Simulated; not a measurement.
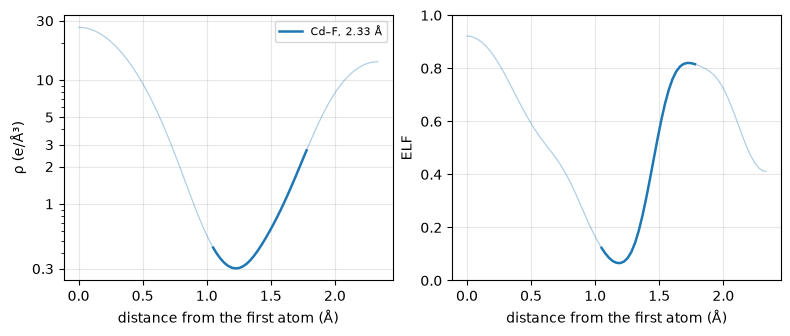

Figure 1: CdF2. Valence pseudo-density and ELF along straight lines between neighbouring atoms. Thin, pale parts lie inside the atomic spheres.

Space group Fm-3m; computed pressure about 5 GPa in this cell.

Method: Kohn-Sham DFT of a periodic cell, PBE, built-in PAW.

Core electrons are frozen (PAW), and the valence fields are smoothed inside the atomic spheres.

> What can be read from the curves?

Cd–F (2.33 Å): ρ is about 0.32 e/Å³ halfway; the ELF peaks at about 0.80 in the valence shell of F, 0.6 Å from its nucleus, and drops to about 0.05 between the two atoms; no shared electron pair shows on this line.

The PBE single point behind this needed 0.71 s (wall time) on 2 threads of Intel Xeon 6975P-C (Granite Rapids). Shared host; development build.
